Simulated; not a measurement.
**TaMo15S32: geometry relaxation (part 1 of 3)**

- system: TaMo15S32 (defect cell, 48 atoms in the cell)
- method: DFT PBE, scalar-relativistic, plane waves, PAW, spin-polarised

The structure derives from a Materials Project entry.

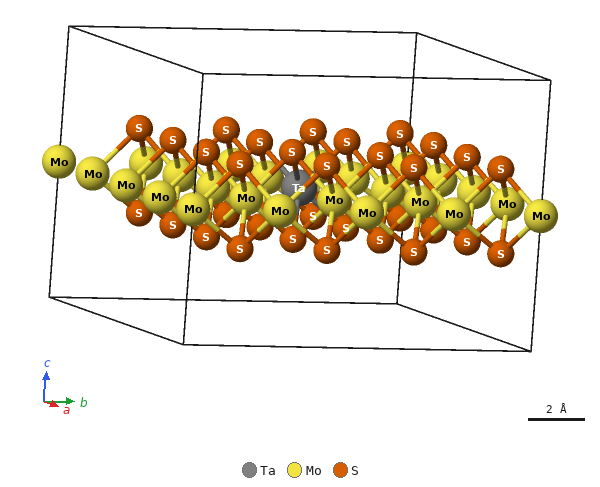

Figure 1. The starting structure (ball-and-stick view of the cell of the calculation, with the vacuum cut short, seen slightly off an axis). An atom can appear more than once, as a periodic image.

**Results in brief**

| quantity | value |
| --- | --- |
| outcome | converged |
| electrons treated | 415 |
| free energy | −113182.4267 eV |
| Fermi energy | −0.110 eV |
| net moment of the cell | 0.00 μB |
| integrated absolute moment | 0.00 μB |
| final volume | 2435.26 Å³ |
| largest force (length of the vector) at the end | 0.029 eV/Å |
| hardware | 4 threads of Arm Neoverse V1, 24 GiB of memory available, shared host |
| wall time | 3.5 min (CPU time 14 min) |
| peak memory | 3.8 GiB |

**Notes**

Warnings of the run: some starting moments were not kept. Spin–orbit coupling is left out, which matters for Ta. The k-point mesh is coarse for a cell of this size, so the results may not be converged.

**The input**
```yaml
crystal:
  lattice:
    - [6.368252, 11.030136, 0.0]
    - [12.736504, 0.0, 0.0]
    - [1.592063, 2.757534, -17.3346]
  atoms:
    - { symbol: Ta, position: [0.4919152369, 0.50103574, 0.0014438675], spin: 0.5 }
    - { symbol: Mo, position: [0.7502903429, 0.5016235139, 0.0008742436] }
    - { symbol: Mo, position: [0.7468151571, 0.2495986979, 0.0009786834] }
    - { symbol: Mo, position: [0.0, 0.0, 0.0] }
    - { symbol: Mo, position: [0.25, 0.0, 0.0] }
    - { symbol: Mo, position: [0.5, 0.0, 0.0] }
    - { symbol: Mo, position: [0.75, 0.0, 0.0] }
    - { symbol: Mo, position: [0.2518133203, 0.7473007544, -5.28777e-05] }
    - { symbol: Mo, position: [0.5005445889, 0.7522023952, -0.0016790585] }
    - { symbol: Mo, position: [0.75, 0.75, 0.0] }
    - { symbol: Mo, position: [0.0, 0.5, 0.0] }
    - { symbol: Mo, position: [0.2596347513, 0.4971349203, -0.0001044437] }
    - { symbol: Mo, position: [0.0, 0.25, 0.0] }
    - { symbol: Mo, position: [0.25, 0.25, 0.0] }
    - { symbol: Mo, position: [0.5018375224, 0.2493786661, -0.000621721] }
    - { symbol: Mo, position: [0.0, 0.75, 0.0] }
    - { symbol: S, position: [0.6902148891, 0.4154895232, 0.9087432401], spin: 0.5 }
    - { symbol: S, position: [0.93904, 0.416667, 0.910506] }
    - { symbol: S, position: [0.93904, 0.166667, 0.910506] }
    - { symbol: S, position: [0.18904, 0.916667, 0.910506] }
    - { symbol: S, position: [0.43904, 0.916667, 0.910506] }
    - { symbol: S, position: [0.68904, 0.916667, 0.910506] }
    - { symbol: S, position: [0.93904, 0.916667, 0.910506] }
    - { symbol: S, position: [0.4389179257, 0.6632517098, 0.9105881498], spin: 0.5 }
    - { symbol: S, position: [0.68904, 0.666667, 0.910506] }
    - { symbol: S, position: [0.93904, 0.666667, 0.910506] }
    - { symbol: S, position: [0.18904, 0.416667, 0.910506] }
    - { symbol: S, position: [0.4379042807, 0.4176956294, 0.9098737765], spin: 0.5 }
    - { symbol: S, position: [0.18904, 0.166667, 0.910506] }
    - { symbol: S, position: [0.43904, 0.166667, 0.910506] }
    - { symbol: S, position: [0.68904, 0.166667, 0.910506] }
    - { symbol: S, position: [0.18904, 0.666667, 0.910506] }
    - { symbol: S, position: [0.894293, 0.416667, 0.089494] }
    - { symbol: S, position: [0.144293, 0.416667, 0.089494] }
    - { symbol: S, position: [0.144293, 0.166667, 0.089494] }
    - { symbol: S, position: [0.394293, 0.916667, 0.089494] }
    - { symbol: S, position: [0.644293, 0.916667, 0.089494] }
    - { symbol: S, position: [0.894293, 0.916667, 0.089494] }
    - { symbol: S, position: [0.144293, 0.916667, 0.089494] }
    - { symbol: S, position: [0.644293, 0.666667, 0.089494] }
    - { symbol: S, position: [0.894293, 0.666667, 0.089494] }
    - { symbol: S, position: [0.144293, 0.666667, 0.089494] }
    - { symbol: S, position: [0.394153867, 0.4159566981, 0.0887440832], spin: 0.5 }
    - { symbol: S, position: [0.6409789108, 0.4150038784, 0.0924162298], spin: 0.5 }
    - { symbol: S, position: [0.394293, 0.166667, 0.089494] }
    - { symbol: S, position: [0.644293, 0.166667, 0.089494] }
    - { symbol: S, position: [0.894293, 0.166667, 0.089494] }
    - { symbol: S, position: [0.3923416066, 0.6675218945, 0.0938522489], spin: 0.5 }
magnetization:
  spin_polarized: true
basis:
  ecutwfc: 420
  fft_grid_basis: typed
kpoints:
  mp_grid: { grid: [1, 1, 1] }
hamiltonian:
  xc: pbe
  pseudopotentials: { kind: paw }
scf:
  occupations: { method: gaussian, width: 0.05 }
output:
  forces: true
  stress: false
  eigenvalues: false
  bader: false
  write_density: false
  volumetric_format: npy
  populations: true
relax:
  adjacent_minimum: "off"
  max_steps: 30
  f_tol: 0.05
```

Launch command:
```bash
dft run input.yaml --threads 4 --pin off --max-ram 10240MiB --backend cpu --events-out ev --progress --plain --runs-dir out
```

**What the program printed**
```
settings of this run that can trade accuracy for cost: output.eigenvalues: false. Do not mix this run's numbers with those of runs without the same settings; the input reference describes each key
Engine: dft, aarch64-unknown-linux-gnu
Pseudopotentials: kind: paw
Pseudopotential: Ta, paw, valence charge 13, recommended cutoff 420 eV (normal), Ta.paw
Pseudopotential: Mo, paw, valence charge 14, recommended cutoff 420 eV (normal), Mo.paw
Pseudopotential: S, paw, valence charge 6, recommended cutoff 420 eV (normal), S.paw
Functional definition: PBE
  parameter kappa = 0.804
  parameter beta = 0.06672455060314922
  exchange = pbe_x(kappa = kappa, mu = beta*pi^2/3)
  correlation = pbe_c(beta = beta)
Crystal: 48 atoms, lattice volume = 2435.258 Å³
Basis set: ecut = 420 eV, 47663 PW (Γ), exchange–correlation on 180×180×240 points (8 copies of the dense FFT grid, shifted against one another)
Bands: 258, of which v1, the nominal top of the filled ones, is band 208 counted from 1 (207 counted from 0)
Symmetry: 1 space group operations
Space group: P1 (ITA 1), of the structure as read, at distance tolerance 1.3e-4 Å
Magnetic group: BNS 1.1 (UNI 1), of the structure as read, at distance tolerance 1.3e-4 Å
k-points: 1
Non-local potential: Ta, projectors of the file, l = 0: 3, l = 1: 2, l = 2: 2, l = 3: 1
Non-local potential: Mo, projectors of the file, l = 0: 3, l = 1: 2, l = 2: 2, l = 3: 1
Non-local potential: S, projectors of the file, l = 0: 2, l = 1: 2, l = 2: 2
PAW form: soft (Blöchl's): semilocal exchange-correlation on the pseudo side does not see the compensation charge
PAW one-centre angular grid: Ta, 590 points (default); XC on 64 Gauss nodes
PAW one-centre angular grid: Mo, 590 points (default); XC on 64 Gauss nodes
PAW one-centre angular grid: S, 110 points (default); XC on 64 Gauss nodes
Initial density: superposition of atomic densities (neutral atoms: chi_scale 0, normalization atom)
Starting moments: Σ|m| = 3.5 μB on 7 of 48 sites
Initial wavefunctions: pseudopotential atomic-orbital guess
Functional: x = pbe(κ = 0.804, μ = 0.2195149727645171), c = pbe(β = 0.06672455060314922)
SCF iter   1: F=—  HF=-113197.137396 eV  |F-HF|=—  |Δ(HF+E_count)|=         —  Δρ=2.57e-2 (↑2.51e-2 ↓2.57e-2)  dr2=9.44e1  dr2_m=2.12e-1  M=0.793 μB ∫|m|=1.160 μB  β_m=0.30  ethr=3.10e-3  ⟨swp⟩=8.0  Hψ=2474  notcnv=0
Mixer restart at iter 1: flushing history
preconditioner: auto → Resta (q_TF=auto, 2.031 Å⁻¹)  ε∞=3.2  [insulator: Δε(μ)=0.089 eV  Ē_g=8.598 eV  σ=0.050 eV  W_gap=0.79  n_scr=342 (ndim 8)  ℏωp=12.7 eV  f_vac=0.607  D(μ)=10.16/eV (n_scr^D=26)  ε∞_Penn≈3.2  vacuum switching on, ρ_ref=5.4e-3 e/Å³]
spin=Collinear: Resta preconditioning applied to the charge; magnetization (m = ρ↑ − ρ↓) channel mixes plain (no charge-response kernel on spin).
SCF iter   2: F=—  HF=-113182.866785 eV  |F-HF|=—  |Δ(HF+E_count)|=    1.43e1  Δρ=1.01e-2 (↑9.78e-3 ↓1.01e-2)  dr2=1.14e1  dr2_m=1.14e-1  M=0.767 μB ∫|m|=1.074 μB  β_m=0.33  ethr=3.10e-3  ⟨swp⟩=3.0  Hψ=1048  notcnv=0  defer=65
SCF iter   3: F=—  HF=-113181.738308 eV  |F-HF|=—  |Δ(HF+E_count)|=    1.13e0  Δρ=6.53e-3 (↑6.18e-3 ↓6.53e-3)  dr2=3.91e0  dr2_m=5.83e-2  M=0.665 μB ∫|m|=0.918 μB  β_m=0.56  ethr=2.74e-3  ⟨swp⟩=3.0  Hψ=845  notcnv=0  defer=72
SCF iter   4: F=—  HF=-113182.292918 eV  |F-HF|=—  |Δ(HF+E_count)|=   5.55e-1  Δρ=4.03e-3 (↑3.78e-3 ↓4.03e-3)  dr2=5.47e0  dr2_m=5.89e-3  M=0.582 μB ∫|m|=0.706 μB  β_m=0.43  ethr=9.42e-4  ⟨swp⟩=3.0  Hψ=806  notcnv=0  defer=72
SCF iter   5: F=—  HF=-113181.869692 eV  |F-HF|=—  |Δ(HF+E_count)|=   4.23e-1  Δρ=1.43e-3 (↑1.37e-3 ↓1.43e-3)  dr2=2.15e-1  dr2_m=3.75e-3  M=0.511 μB ∫|m|=0.636 μB  β_m=0.55  ethr=9.42e-4  ⟨swp⟩=3.0  Hψ=665  notcnv=0  defer=68
SCF iter   6: F=—  HF=-113181.876203 eV  |F-HF|=—  |Δ(HF+E_count)|=         —  Δρ=5.62e-4 (↑5.29e-4 ↓5.62e-4)  dr2=9.32e-2  dr2_m=5.85e-4  M=0.426 μB ∫|m|=0.514 μB  β_m=0.55  ethr=5.18e-5  ⟨swp⟩=2.0  Hψ=834  notcnv=0  defer=68
SCF iter   7: F=—  HF=-113181.895667 eV  |F-HF|=—  |Δ(HF+E_count)|=   1.95e-2  Δρ=9.55e-4 (↑8.86e-4 ↓9.55e-4)  dr2=3.12e-1  dr2_m=1.83e-4  M=0.411 μB ∫|m|=0.496 μB  β_m=0.37  ethr=2.25e-5  ⟨swp⟩=3.5  Hψ=932  notcnv=0  defer=68  recentre
SCF iter   8: F=—  HF=-113181.870390 eV  |F-HF|=—  |Δ(HF+E_count)|=   2.53e-2  Δρ=2.27e-4 (↑2.27e-4 ↓2.20e-4)  dr2=1.25e-2  dr2_m=1.89e-4  M=0.408 μB ∫|m|=0.493 μB  β_m=0.59  ethr=2.25e-5  ⟨swp⟩=2.5  Hψ=745  notcnv=0  defer=68
SCF iter   9: F=—  HF=-113181.871581 eV  |F-HF|=—  |Δ(HF+E_count)|=   1.19e-3  Δρ=1.96e-4 (↑1.80e-4 ↓1.96e-4)  dr2=1.25e-2  dr2_m=4.34e-5  M=0.384 μB ∫|m|=0.464 μB  β_m=0.43  ethr=3.02e-6  ⟨swp⟩=2.0  Hψ=710  notcnv=0  defer=68
SCF iter  10: F=—  HF=-113181.870733 eV  |F-HF|=—  |Δ(HF+E_count)|=   8.48e-4  Δρ=5.78e-5 (↑4.09e-5 ↓5.78e-5)  dr2=2.58e-4  dr2_m=2.27e-5  M=0.363 μB ∫|m|=0.442 μB  β_m=0.43  ethr=3.02e-6  ⟨swp⟩=2.0  Hψ=544  notcnv=0  defer=68
SCF iter  11: F=—  HF=-113181.870709 eV  |F-HF|=—  |Δ(HF+E_count)|=   2.39e-5  Δρ=3.54e-5 (↑3.44e-5 ↓3.54e-5)  dr2=5.30e-5  dr2_m=1.87e-5  M=0.350 μB ∫|m|=0.427 μB  β_m=0.56  ethr=6.22e-8  ⟨swp⟩=2.5  Hψ=805  notcnv=0  defer=68
SCF iter  12: F=—  HF=-113181.870738 eV  |F-HF|=—  |Δ(HF+E_count)|=   2.91e-5  Δρ=3.52e-5 (↑2.99e-5 ↓3.52e-5)  dr2=7.75e-5  dr2_m=1.73e-5  M=0.337 μB ∫|m|=0.411 μB  β_m=0.61  ethr=1.28e-8  ⟨swp⟩=2.0  Hψ=862  notcnv=0  defer=68
SCF iter  13: F=—  HF=-113181.870773 eV  |F-HF|=—  |Δ(HF+E_count)|=   3.51e-5  Δρ=2.88e-5 (↑2.88e-5 ↓2.84e-5)  dr2=6.70e-5  dr2_m=1.35e-5  M=0.315 μB ∫|m|=0.384 μB  β_m=0.61  ethr=1.28e-8  ⟨swp⟩=2.0  Hψ=849  notcnv=0  defer=68
SCF iter  14: F=—  HF=-113181.870802 eV  |F-HF|=—  |Δ(HF+E_count)|=   2.91e-5  Δρ=2.86e-5 (↑2.86e-5 ↓2.15e-5)  dr2=6.16e-5  dr2_m=1.09e-5  M=0.293 μB ∫|m|=0.357 μB  β_m=0.55  ethr=1.28e-8  ⟨swp⟩=2.0  Hψ=862  notcnv=0  defer=68
SCF iter  15: F=—  HF=-113181.870843 eV  |F-HF|=—  |Δ(HF+E_count)|=   4.10e-5  Δρ=2.72e-5 (↑2.09e-5 ↓2.72e-5)  dr2=8.87e-5  dr2_m=7.42e-6  M=0.254 μB ∫|m|=0.309 μB  β_m=0.47  ethr=1.28e-8  ⟨swp⟩=2.5  Hψ=912  notcnv=0  defer=68
SCF iter  16: F=—  HF=-113181.870871 eV  |F-HF|=—  |Δ(HF+E_count)|=   2.81e-5  Δρ=2.03e-5 (↑2.00e-5 ↓2.03e-5)  dr2=5.05e-5  dr2_m=4.76e-6  M=0.212 μB ∫|m|=0.258 μB  β_m=0.26  ethr=1.28e-8  ⟨swp⟩=2.0  Hψ=912  notcnv=0  defer=68
SCF iter  17: F=—  HF=-113181.870889 eV  |F-HF|=—  |Δ(HF+E_count)|=   1.79e-5  Δρ=1.43e-5 (↑1.43e-5 ↓1.28e-5)  dr2=7.63e-6  dr2_m=3.11e-6  M=0.181 μB ∫|m|=0.220 μB  β_m=0.42  ethr=1.22e-8  ⟨swp⟩=2.0  Hψ=848  notcnv=0  defer=68
SCF iter  18: F=—  HF=-113181.870909 eV  |F-HF|=—  |Δ(HF+E_count)|=   1.96e-5  Δρ=1.12e-5 (↑9.73e-6 ↓1.12e-5)  dr2=7.22e-6  dr2_m=1.82e-6  M=0.144 μB ∫|m|=0.174 μB  β_m=0.27  ethr=1.84e-9  ⟨swp⟩=3.0  Hψ=1106  notcnv=0  defer=68
SCF iter  19: F=—  HF=-113181.870924 eV  |F-HF|=—  |Δ(HF+E_count)|=   1.51e-5  Δρ=7.31e-6 (↑7.31e-6 ↓6.41e-6)  dr2=2.74e-6  dr2_m=7.84e-7  M=0.103 μB ∫|m|=0.124 μB  β_m=0.40  ethr=1.74e-9  ⟨swp⟩=2.0  Hψ=1640  notcnv=0
SCF iter  20: F=-113181.870935 eV  HF=-113181.870935 eV  |F-HF|=1.48e-8  |Δ(HF+E_count)|=   1.17e-5  Δρ=4.67e-6 (↑4.67e-6 ↓4.31e-6)  dr2=1.61e-6  dr2_m=2.17e-7  M=0.044 μB ∫|m|=0.053 μB  ethr=6.60e-10  ⟨swp⟩=4.0  Hψ=1599  notcnv=0
WARN: the starting moments were not kept: the SCF closed with an absolute magnetisation of 5.2e-2 μB, where they sum to 3.5 μB in size (7 sites). That is at most 0.1 of that sum. Measured as dr2_m measures the in/out step, that magnetisation stands 5.4e-5 eV from none, at or under the dr2_threshold of 6.3e-5 eV: it is no larger than a step whose dr2_m would equal this threshold. The system may hold no moment; this SCF shows only that its start led to no more than that. To try another start: raise the starting moments (crystal.atoms[].spin, magnetization.per_species, magnetization.initial_magnetization, or on a non-collinear deck that types none of these the spinor_matrix: blocks that start its atoms; where the total moment is fixed, keep their sum and leave initial_magnetization as it is; typed ones take the place of any that the run laid by itself, positive ones on a crystal's lanthanoids without a Hubbard term where scf.initial_density.shell_occupations: [] is typed) or, if the notice of its spin-set hold's release reads "site moments contracting" or "site moments show no strong build", lengthen the hold (scf.mixing.spin_hold: { on: { confirm: 4 } }). Each may lead to a state that holds a moment. A second SCF, from the converged charge density, with the starting moments and any scf.initial_density.shell_occupations laid on it anew, would have followed, and was not run: the deck does not ask for one (magnetization.retry_lost_moments is false, the default). To let it run, set magnetization.retry_lost_moments: true and run the deck again, where that key's refused combinations let it; where memory then withholds it, that run's warning says so.
SCF 1 converged in 20 iterations: F = -113181.870935 eV  dr2 = 1.61e-6
  greatest PAW one-centre occupation: 0.999 electrons in one spin orbital (limit 2), on the Ta atom at site 0 (counted from 0), in its partial waves of l = 0
relax step   1: F+E_penalty+E_count = -113181.87093548 eV  Δ(F+E_penalty+E_count) = +0.000e0 eV  max|allowed force component| = 3.326e0 eV/Å  Δτ_max = 0.0000 Å  (20 SCF iters, dr2 threshold 6.25e-5 eV, accepted)
Initial density: handed on by an earlier stage of this run
Starting moments: Σ|m| = 3.5 μB on 7 of 48 sites; this step starts from the density that it was given
Initial wavefunctions: those handed on with the density
iter 1 solved again at ethr=1.39e-4 eV; its pass at ethr=3.10e-3 eV (dr2=5.78e-1 eV) is discarded
SCF iter   1: F=—  HF=-113182.304713 eV  |F-HF|=—  |Δ(HF+E_count)|=         —  Δρ=2.21e-3 (↑2.14e-3 ↓2.21e-3)  dr2=5.58e-1  dr2_m=4.97e-3  M=0.020 μB ∫|m|=0.092 μB  β_m=0.30  ethr=1.39e-4  ⟨swp⟩=2.0  Hψ=1941  notcnv=0  defer=64
preconditioner: auto → LDOS  [metal: Δε(μ)=0.002 eV  Ē_g=7.786 eV  σ=0.050 eV  W_gap=0.02  n_scr=342 (ndim 8)  ℏωp=12.7 eV  f_vac=0.618  D(μ)=22.56/eV (n_scr^D=94)]
spin=Collinear: LDOS preconditioning applied to the charge; magnetization (m = ρ↑ − ρ↓) channel mixes plain (no charge-response kernel on spin).
SCF iter   2: F=—  HF=-113182.303423 eV  |F-HF|=—  |Δ(HF+E_count)|=   1.29e-3  Δρ=1.50e-3 (↑1.44e-3 ↓1.50e-3)  dr2=2.31e-1  dr2_m=2.79e-3  M=0.022 μB ∫|m|=0.084 μB  β_m=0.49  ethr=1.35e-4  ⟨swp⟩=2.0  Hψ=708  notcnv=0  defer=64
SCF iter   3: F=—  HF=-113182.320291 eV  |F-HF|=—  |Δ(HF+E_count)|=   1.69e-2  Δρ=5.86e-4 (↑5.81e-4 ↓5.86e-4)  dr2=5.59e-2  dr2_m=2.79e-4  M=0.026 μB ∫|m|=0.047 μB  β_m=0.58  ethr=5.57e-5  ⟨swp⟩=2.0  Hψ=865  notcnv=0  defer=64
SCF iter   4: F=—  HF=-113182.319056 eV  |F-HF|=—  |Δ(HF+E_count)|=   1.24e-3  Δρ=3.45e-4 (↑3.39e-4 ↓3.45e-4)  dr2=2.46e-2  dr2_m=2.06e-5  M=0.027 μB ∫|m|=0.036 μB  β_m=0.62  ethr=1.35e-5  ⟨swp⟩=1.5  Hψ=517  notcnv=0  defer=64
SCF iter   5: F=—  HF=-113182.318635 eV  |F-HF|=—  |Δ(HF+E_count)|=   4.21e-4  Δρ=2.31e-4 (↑2.29e-4 ↓2.31e-4)  dr2=9.87e-3  dr2_m=5.02e-6  M=0.029 μB ∫|m|=0.035 μB  β_m=0.69  ethr=5.92e-6  ⟨swp⟩=1.5  Hψ=571  notcnv=0  defer=64
SCF iter   6: F=—  HF=-113182.318899 eV  |F-HF|=—  |Δ(HF+E_count)|=   2.63e-4  Δρ=1.20e-4 (↑1.19e-4 ↓1.20e-4)  dr2=3.09e-3  dr2_m=5.20e-6  M=0.032 μB ∫|m|=0.038 μB  β_m=0.64  ethr=2.38e-6  ⟨swp⟩=2.0  Hψ=768  notcnv=0  defer=64
SCF iter   7: F=—  HF=-113182.318901 eV  |F-HF|=—  |Δ(HF+E_count)|=   2.33e-6  Δρ=5.68e-5 (↑5.53e-5 ↓5.68e-5)  dr2=5.68e-4  dr2_m=1.91e-6  M=0.034 μB ∫|m|=0.040 μB  β_m=0.67  ethr=7.46e-7  ⟨swp⟩=2.0  Hψ=631  notcnv=0  defer=64
SCF iter   8: F=—  HF=-113182.318980 eV  |F-HF|=—  |Δ(HF+E_count)|=   7.87e-5  Δρ=3.04e-5 (↑2.97e-5 ↓3.04e-5)  dr2=1.56e-4  dr2_m=2.83e-7  M=0.036 μB ∫|m|=0.042 μB  β_m=0.65  ethr=1.37e-7  ⟨swp⟩=2.0  Hψ=777  notcnv=0  defer=64
SCF iter   9: F=-113182.318979 eV  HF=-113182.318997 eV  |F-HF|=1.86e-5  |Δ(HF+E_count)|=   1.77e-5  Δρ=1.46e-5 (↑1.42e-5 ↓1.46e-5)  dr2=4.39e-5  dr2_m=9.38e-8  M=0.037 μB ∫|m|=0.043 μB  ethr=2.41e-8  ⟨swp⟩=2.5  Hψ=1673  notcnv=0
the starting moments were not kept: the SCF closed with an absolute magnetisation of 4.3e-2 μB, where they sum to 3.5 μB in size (7 sites). That is at most 0.1 of that sum. Measured as dr2_m measures the in/out step, that magnetisation stands 3.7e-5 eV from none, at or under the dr2_threshold of 1.0e-4 eV: it is no larger than a step whose dr2_m would equal this threshold.
SCF 2 converged in 9 iterations: F = -113182.318979 eV  dr2 = 4.39e-5
relax step   2: F+E_penalty+E_count = -113182.31897875 eV  Δ(F+E_penalty+E_count) = -4.480e-1 eV  max|allowed force component| = 8.174e-1 eV/Å  Δτ_max = 0.1947 Å  (9 SCF iters, dr2 threshold 1.00e-4 eV, accepted)
```
